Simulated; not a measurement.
# C₄H₉ (doublet): PBE, BLYP, r2SCAN, PBE0, B3LYP, r2SCAN0 over a series of basis sets, part 2 of 3

Gaussian basis; all electrons in the functionals. The steps go on from the part before.

## 14. r2SCAN, cc-pVTZ

The input, in.yaml:

```yaml
crystal:
  periodic: [false, false, false]
  atoms:
    - {symbol: C, position_ang: [0.000000, 0.000000, 0.178426]}
    - {symbol: C, position_ang: [0.000000, 1.478187, -0.034369]}
    - {symbol: C, position_ang: [1.280147, -0.739093, -0.034369]}
    - {symbol: C, position_ang: [-1.280147, -0.739093, -0.034369]}
    - {symbol: H, position_ang: [0.000000, 1.731496, -1.107295]}
    - {symbol: H, position_ang: [-0.887043, 1.945769, 0.404062]}
    - {symbol: H, position_ang: [0.887043, 1.945769, 0.404062]}
    - {symbol: H, position_ang: [1.499520, -0.865748, -1.107295]}
    - {symbol: H, position_ang: [2.128607, -0.204683, 0.404062]}
    - {symbol: H, position_ang: [1.241564, -1.741086, 0.404062]}
    - {symbol: H, position_ang: [-1.499520, -0.865748, -1.107295]}
    - {symbol: H, position_ang: [-1.241564, -1.741086, 0.404062]}
    - {symbol: H, position_ang: [-2.128607, -0.204683, 0.404062]}
basis:
  gaussian: {orbitals: cc-pVTZ}
magnetization: {spin_polarized: true, initial_magnetization: 1}
hamiltonian: {xc: {name: r2SCAN}}
output: {forces: true}
```

Run with:

```console
dft run in.yaml --threads 5 --pin off --events-out ev --progress --plain --max-ram 130560MiB --backend cuda --devices 0, --max-vram 75GiB
```

The log of the run:

```text
Functional definition: r2SCAN
  name "r2SCAN"
  cite "Furness, Kaplan, Ning, Perdew & Sun, J. Phys. Chem. Lett. 11, 8208 (2020) doi:10.1021/acs.jpclett.0c02405"
  cite "Furness, Kaplan, Ning, Perdew & Sun, J. Phys. Chem. Lett. 11, 9248 (2020) doi:10.1021/acs.jpclett.0c03077"
  parent r2scan
  parameter k0 = 0.174
  parameter k1 = 0.065
  parameter a1 = 4.9479
  exchange = r2scan_x(k0 = k0, k1 = k1, a1 = a1)
  correlation = r2scan_c
1196 factors; their error is unknown
mean field evaluation 1: about -4279.4513 eV, gradient 5.3e1 eV
mean field evaluation 2: about -4269.8365 eV, gradient 6.5e1 eV
mean field evaluation 4: about -4292.5449 eV, gradient 3.8e0 eV
mean field evaluation 8: about -4292.6174 eV, gradient 4.8e-2 eV
mean field evaluation 16: about -4292.5902 eV, gradient 1.4e-4 eV
mean field -4292.59021831 eV, -157.7497809009 hartree, gradient 2.3e-5 eV, S^2 0.757077; 0 other end points of the search recorded, 0 dependent functions left out
the calculation of the forces begins
reference -4292.59023232 eV, -157.7497814157 hartree; 17, 16 occupied and 229, 230 virtual orbitals, 1196 factors
Total energy: -4292.59023232 eV, -157.7497814157 hartree
Atom 0 at     0.000000     0.000000     0.178426 Å, force    -0.000000    -0.000050    -0.244584 eV/Å
Atom 1 at     0.000000     1.478187    -0.034369 Å, force    -0.000000    -0.103142     0.181393 eV/Å
Atom 2 at     1.280147    -0.739093    -0.034369 Å, force    -0.089409     0.051876     0.181344 eV/Å
Atom 3 at    -1.280147    -0.739093    -0.034369 Å, force     0.089409     0.051876     0.181344 eV/Å
Atom 4 at     0.000000     1.731496    -1.107295 Å, force    -0.000000     0.016154    -0.002682 eV/Å
Atom 5 at    -0.887043     1.945769     0.404062 Å, force     0.035976     0.001277    -0.048572 eV/Å
Atom 6 at     0.887043     1.945769     0.404062 Å, force    -0.035976     0.001277    -0.048572 eV/Å
Atom 7 at     1.499520    -0.865748    -1.107295 Å, force     0.014098    -0.008202    -0.002704 eV/Å
Atom 8 at     2.128607    -0.204683     0.404062 Å, force    -0.016837    -0.031883    -0.048555 eV/Å
Atom 9 at     1.241564    -1.741086     0.404062 Å, force     0.019273     0.030451    -0.048577 eV/Å
Atom 10 at    -1.499520    -0.865748    -1.107295 Å, force    -0.014098    -0.008202    -0.002704 eV/Å
Atom 11 at    -1.241564    -1.741086     0.404062 Å, force    -0.019273     0.030451    -0.048577 eV/Å
Atom 12 at    -2.128607    -0.204683     0.404062 Å, force     0.016837    -0.031883    -0.048555 eV/Å
Dipole moment:    -0.000000     0.000008    -0.046583 e Å
```

Wall time 2.5 s (1 × H100 with 5 threads of AMD EPYC 7R13, shared host); peak host memory 0.88 GiB.

From the report: ⟨S²⟩ of the determinant 0.757 (pure doublet: 0.75).

## 15. r2SCAN, cc-pVQZ

in.yaml: that of step 14 with these lines changed.

```diff
@@ -17,5 +17,4 @@
 basis:
-  gaussian: {orbitals: cc-pVTZ}
+  gaussian: {orbitals: cc-pVQZ}
 magnetization: {spin_polarized: true, initial_magnetization: 1}
 hamiltonian: {xc: {name: r2SCAN}}
-output: {forces: true}
```

Same command.

The log of the run, cut to the lines that bear on the results:

```text
Functional definition: r2SCAN
  name "r2SCAN"
  cite "Furness, Kaplan, Ning, Perdew & Sun, J. Phys. Chem. Lett. 11, 8208 (2020) doi:10.1021/acs.jpclett.0c02405"
  cite "Furness, Kaplan, Ning, Perdew & Sun, J. Phys. Chem. Lett. 11, 9248 (2020) doi:10.1021/acs.jpclett.0c03077"
  parent r2scan
[...]
1255 factors; their error is unknown
[...]
mean field -4292.87955126 eV, -157.7604136904 hartree, gradient 8.4e-5 eV, S^2 0.757163; 0 other end points of the search recorded, 0 dependent functions left out
reference -4292.87956838 eV, -157.7604143199 hartree; 17, 16 occupied and 473, 474 virtual orbitals, 1255 factors
Total energy: -4292.87956838 eV, -157.7604143199 hartree
```

Wall time 2.7 s (1 × H100 with 5 threads of AMD EPYC 7R13, shared host); peak host memory 1.2 GiB.

From the report: ⟨S²⟩ of the determinant 0.757 (pure doublet: 0.75).

## 16. PBE0, STO-3G

in.yaml: that of step 15 with these lines changed.

```diff
@@ -17,4 +17,5 @@
 basis:
-  gaussian: {orbitals: cc-pVQZ}
+  gaussian: {orbitals: STO-3G}
 magnetization: {spin_polarized: true, initial_magnetization: 1}
-hamiltonian: {xc: {name: r2SCAN}}
+hamiltonian: {xc: {name: PBE0}}
+output: {orbitals: {seedname: orbitals}}
```

Run with:

```console
dft run in.yaml --threads 1 --pin off --events-out ev --progress --plain --max-ram 3956MiB --backend cpu
```

The log of the run, cut to the lines that bear on the results:

```text
Functional definition: PBE0
  name "PBE0"
  cite "Adamo & Barone, J. Chem. Phys. 110, 6158 (1999) doi:10.1063/1.478522"
  cite "Perdew, Burke & Ernzerhof, Phys. Rev. Lett. 77, 3865 (1996) doi:10.1103/PhysRevLett.77.3865"
  parent pbe
[...]
406 factors; integrals over basis functions are off by at most 3.3e-5 eV
[...]
mean field -4237.62148257 eV, -155.7297171213 hartree, gradient 7.5e-6 eV, S^2 0.754338; 0 other end points of the search recorded, 0 dependent functions left out
reference -4237.62150088 eV, -155.7297177945 hartree; 17, 16 occupied and 12, 13 virtual orbitals, 406 factors
Total energy: -4237.62150088 eV, -155.7297177945 hartree
```

Wall time 1.4 s (1 thread of AMD EPYC 7R13, shared host).

From the report: ⟨S²⟩ of the determinant 0.754 (pure doublet: 0.75).

## 17. PBE0, 6-31G

in.yaml: that of step 16 with these lines changed.

```diff
@@ -17,3 +17,3 @@
 basis:
-  gaussian: {orbitals: STO-3G}
+  gaussian: {orbitals: 6-31G}
 magnetization: {spin_polarized: true, initial_magnetization: 1}
```

The command is unchanged.

The log of the run, cut to the lines that bear on the results:

```text
Functional definition: PBE0
  name "PBE0"
  cite "Adamo & Barone, J. Chem. Phys. 110, 6158 (1999) doi:10.1063/1.478522"
  cite "Perdew, Burke & Ernzerhof, Phys. Rev. Lett. 77, 3865 (1996) doi:10.1103/PhysRevLett.77.3865"
  parent pbe
[...]
796 factors; integrals over basis functions are off by at most 1.8e-4 eV
[...]
mean field -4287.36619946 eV, -157.5578017489 hartree, gradient 4.5e-5 eV, S^2 0.754526; 0 other end points of the search recorded, 0 dependent functions left out
reference -4287.36621588 eV, -157.5578023525 hartree; 17, 16 occupied and 37, 38 virtual orbitals, 796 factors
Total energy: -4287.36621588 eV, -157.5578023525 hartree
```

Run time: 2.4 s. Hardware: 1 thread of AMD EPYC 7R13, shared host.

From the report: ⟨S²⟩ of the determinant 0.755 (pure doublet: 0.75).

## 18. PBE0, 6-31G*

in.yaml: that of step 17 with these lines changed.

```diff
@@ -17,3 +17,3 @@
 basis:
-  gaussian: {orbitals: 6-31G}
+  gaussian: {orbitals: "6-31G*"}
 magnetization: {spin_polarized: true, initial_magnetization: 1}
```

Launched as before.

The log of the run, cut to the lines that bear on the results:

```text
Functional definition: PBE0
  name "PBE0"
  cite "Adamo & Barone, J. Chem. Phys. 110, 6158 (1999) doi:10.1063/1.478522"
  cite "Perdew, Burke & Ernzerhof, Phys. Rev. Lett. 77, 3865 (1996) doi:10.1103/PhysRevLett.77.3865"
  parent pbe
[...]
868 factors; integrals over basis functions are off by at most 6.2e-4 eV
[...]
mean field -4288.34261342 eV, -157.5936843002 hartree, gradient 5.7e-5 eV, S^2 0.754641; 0 other end points of the search recorded, 0 dependent functions left out
reference -4288.34262983 eV, -157.5936849032 hartree; 17, 16 occupied and 61, 62 virtual orbitals, 868 factors
Total energy: -4288.34262983 eV, -157.5936849032 hartree
```

Run time: 3.5 s. Hardware: 1 thread of AMD EPYC 7R13, shared host.

From the report: ⟨S²⟩ of the determinant 0.755 (pure doublet: 0.75).

## 19. PBE0, cc-pVDZ

in.yaml: that of step 18 with these lines changed.

```diff
@@ -17,3 +17,3 @@
 basis:
-  gaussian: {orbitals: "6-31G*"}
+  gaussian: {orbitals: cc-pVDZ}
 magnetization: {spin_polarized: true, initial_magnetization: 1}
```

The command is unchanged.

The log of the run, cut to the lines that bear on the results:

```text
Functional definition: PBE0
  name "PBE0"
  cite "Adamo & Barone, J. Chem. Phys. 110, 6158 (1999) doi:10.1063/1.478522"
  cite "Perdew, Burke & Ernzerhof, Phys. Rev. Lett. 77, 3865 (1996) doi:10.1103/PhysRevLett.77.3865"
  parent pbe
[...]
1278 factors; their error is unknown
[...]
mean field -4288.54340447 eV, -157.6010632351 hartree, gradient 8.3e-6 eV, S^2 0.754709; 0 other end points of the search recorded, 0 dependent functions left out
reference -4288.54342836 eV, -157.6010641131 hartree; 17, 16 occupied and 84, 85 virtual orbitals, 1278 factors
Total energy: -4288.54342836 eV, -157.6010641131 hartree
```

Wall time 4.2 s (1 thread of AMD EPYC 7R13, shared host).

From the report: ⟨S²⟩ of the determinant 0.755 (pure doublet: 0.75).

## 20. PBE0, cc-pVTZ

in.yaml: that of step 19 with these lines changed.

```diff
@@ -17,5 +17,5 @@
 basis:
-  gaussian: {orbitals: cc-pVDZ}
+  gaussian: {orbitals: cc-pVTZ}
 magnetization: {spin_polarized: true, initial_magnetization: 1}
 hamiltonian: {xc: {name: PBE0}}
-output: {orbitals: {seedname: orbitals}}
+output: {forces: true, orbitals: {seedname: orbitals}}
```

Run with:

```console
dft run in.yaml --threads 5 --pin off --events-out ev --progress --plain --max-ram 130560MiB --backend cuda --devices 0, --max-vram 75GiB
```

The log of the run, cut to the lines that bear on the results:

```text
Functional definition: PBE0
  name "PBE0"
  cite "Adamo & Barone, J. Chem. Phys. 110, 6158 (1999) doi:10.1063/1.478522"
  cite "Perdew, Burke & Ernzerhof, Phys. Rev. Lett. 77, 3865 (1996) doi:10.1103/PhysRevLett.77.3865"
  parent pbe
[...]
1232 factors; their error is unknown
[...]
mean field -4289.85178677 eV, -157.6491453978 hartree, gradient 2.5e-5 eV, S^2 0.755008; 0 other end points of the search recorded, 0 dependent functions left out
[...]
Atom 9 at     1.241564    -1.741086     0.404062 Å, force     0.017522     0.034421    -0.042307 eV/Å
Atom 10 at    -1.499520    -0.865748    -1.107295 Å, force    -0.010035    -0.005884     0.012556 eV/Å
Atom 11 at    -1.241564    -1.741086     0.404062 Å, force    -0.017522     0.034421    -0.042307 eV/Å
Atom 12 at    -2.128607    -0.204683     0.404062 Å, force     0.021146    -0.032309    -0.042333 eV/Å
Dipole moment:    -0.000000    -0.000005    -0.051291 e Å
```

Run time: 2 s. Hardware: 1 × H100 with 5 threads of AMD EPYC 7R13, shared host; peak host memory 0.87 GiB.

From the report: ⟨S²⟩ of the determinant 0.755 (pure doublet: 0.75).

Orbitals, density, ELF and potential are computed afterwards from the orbital file.

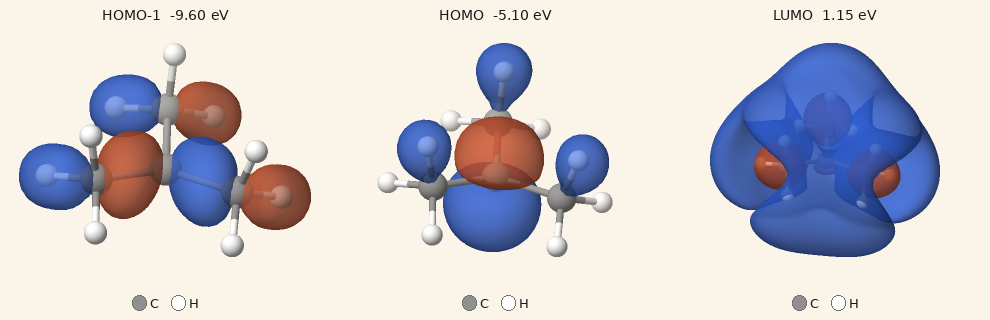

Frontier orbitals at PBE0/cc-pVTZ (alpha spin); each surface holds 70 % of the orbital's density, blue and red mark the sign.

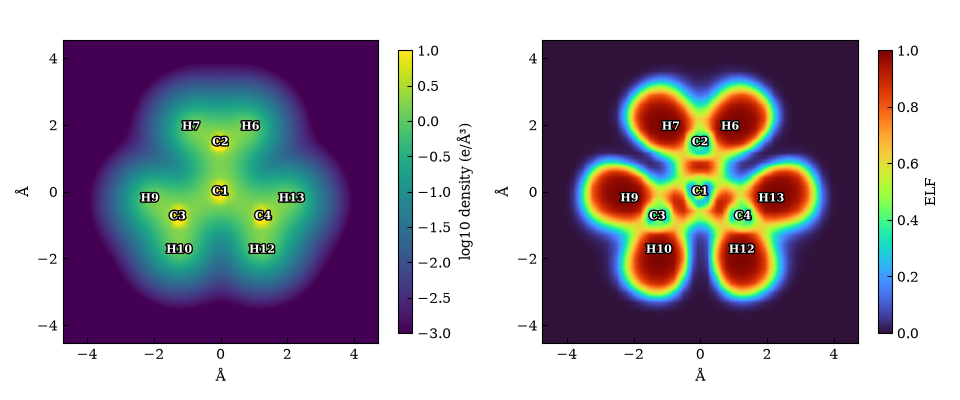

Density (left) and ELF (right) in a plane through or near 10 of the atoms.

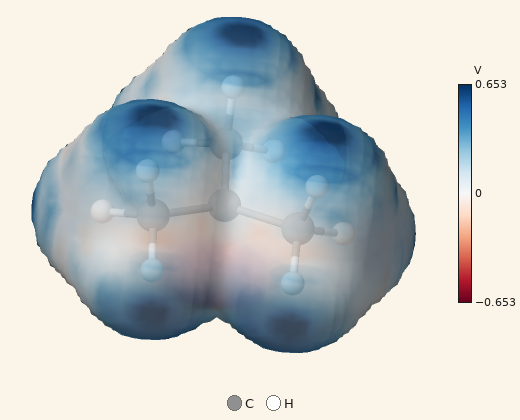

Electrostatic potential on the surface of density 0.002 e/bohr³; red is low, blue high. It runs from -0.49 V near C1 to 0.65 V near H11.

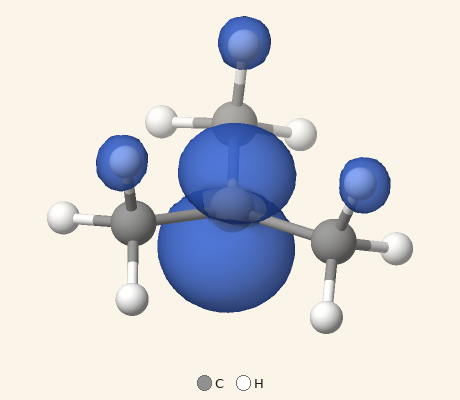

Spin density at ±0.05 e/Å³ (alpha excess blue, beta excess red).

## 21. PBE0, cc-pVQZ

in.yaml: that of step 20 with these lines changed.

```diff
@@ -17,5 +17,5 @@
 basis:
-  gaussian: {orbitals: cc-pVTZ}
+  gaussian: {orbitals: cc-pVQZ}
 magnetization: {spin_polarized: true, initial_magnetization: 1}
 hamiltonian: {xc: {name: PBE0}}
-output: {forces: true, orbitals: {seedname: orbitals}}
+output: {orbitals: {seedname: orbitals}}
```

Launched as before.

The log of the run, cut to the lines that bear on the results:

```text
Functional definition: PBE0
  name "PBE0"
  cite "Adamo & Barone, J. Chem. Phys. 110, 6158 (1999) doi:10.1063/1.478522"
  cite "Perdew, Burke & Ernzerhof, Phys. Rev. Lett. 77, 3865 (1996) doi:10.1103/PhysRevLett.77.3865"
  parent pbe
[...]
1299 factors; their error is unknown
[...]
mean field -4290.16262674 eV, -157.6605685560 hartree, gradient 2.8e-5 eV, S^2 0.755065; 0 other end points of the search recorded, 0 dependent functions left out
reference -4290.16266449 eV, -157.6605699433 hartree; 17, 16 occupied and 473, 474 virtual orbitals, 1299 factors
Total energy: -4290.16266449 eV, -157.6605699433 hartree
```

Wall time 2.8 s (1 × H100 with 5 threads of AMD EPYC 7R13, shared host); peak host memory 1.1 GiB.

From the report: ⟨S²⟩ of the determinant 0.755 (pure doublet: 0.75).

## 22. B3LYP, STO-3G

in.yaml: that of step 21 with these lines changed.

```diff
@@ -17,5 +17,4 @@
 basis:
-  gaussian: {orbitals: cc-pVQZ}
+  gaussian: {orbitals: STO-3G}
 magnetization: {spin_polarized: true, initial_magnetization: 1}
-hamiltonian: {xc: {name: PBE0}}
-output: {orbitals: {seedname: orbitals}}
+hamiltonian: {xc: {name: B3LYP}}
```

Run with:

```console
dft run in.yaml --threads 1 --pin off --events-out ev --progress --plain --max-ram 3956MiB --backend cpu
```

The log of the run, cut to the lines that bear on the results:

```text
Functional definition: B3LYP
  name "B3LYP"
  cite "Stephens, Devlin, Chabalowski & Frisch, J. Phys. Chem. 98, 11623 (1994) doi:10.1021/j100096a001"
  cite "Becke, Phys. Rev. A 38, 3098 (1988) doi:10.1103/PhysRevA.38.3098"
  cite "Lee, Yang & Parr, Phys. Rev. B 37, 785 (1988) doi:10.1103/PhysRevB.37.785"
  cite "Vosko, Wilk & Nusair, Can. J. Phys. 58, 1200 (1980) doi:10.1139/p80-159"
[...]
406 factors; integrals over basis functions are off by at most 3.3e-5 eV
[...]
mean field -4242.47944338 eV, -155.9082438883 hartree, gradient 5.5e-6 eV, S^2 0.753679; 0 other end points of the search recorded, 0 dependent functions left out
reference -4242.47963404 eV, -155.9082508948 hartree; 17, 16 occupied and 12, 13 virtual orbitals, 406 factors
Total energy: -4242.47963404 eV, -155.9082508948 hartree
```

Wall time 1.4 s (1 thread of AMD EPYC 7R13, shared host).

From the report: ⟨S²⟩ of the determinant 0.754 (pure doublet: 0.75).

## 23. B3LYP, 6-31G

in.yaml: that of step 22 with these lines changed.

```diff
@@ -17,3 +17,3 @@
 basis:
-  gaussian: {orbitals: STO-3G}
+  gaussian: {orbitals: 6-31G}
 magnetization: {spin_polarized: true, initial_magnetization: 1}
```

Launched as before.

The log of the run, cut to the lines that bear on the results:

```text
Functional definition: B3LYP
  name "B3LYP"
  cite "Stephens, Devlin, Chabalowski & Frisch, J. Phys. Chem. 98, 11623 (1994) doi:10.1021/j100096a001"
  cite "Becke, Phys. Rev. A 38, 3098 (1988) doi:10.1103/PhysRevA.38.3098"
  cite "Lee, Yang & Parr, Phys. Rev. B 37, 785 (1988) doi:10.1103/PhysRevB.37.785"
  cite "Vosko, Wilk & Nusair, Can. J. Phys. 58, 1200 (1980) doi:10.1139/p80-159"
[...]
796 factors; integrals over basis functions are off by at most 1.8e-4 eV
[...]
mean field -4292.91084217 eV, -157.7615636104 hartree, gradient 1.5e-5 eV, S^2 0.753763; 0 other end points of the search recorded, 0 dependent functions left out
reference -4292.91103841 eV, -157.7615708221 hartree; 17, 16 occupied and 37, 38 virtual orbitals, 796 factors
Total energy: -4292.91103841 eV, -157.7615708221 hartree
```

Run time: 2.5 s. Hardware: 1 thread of AMD EPYC 7R13, shared host.

From the report: ⟨S²⟩ of the determinant 0.754 (pure doublet: 0.75).

(Continued in part 3 of 3.)
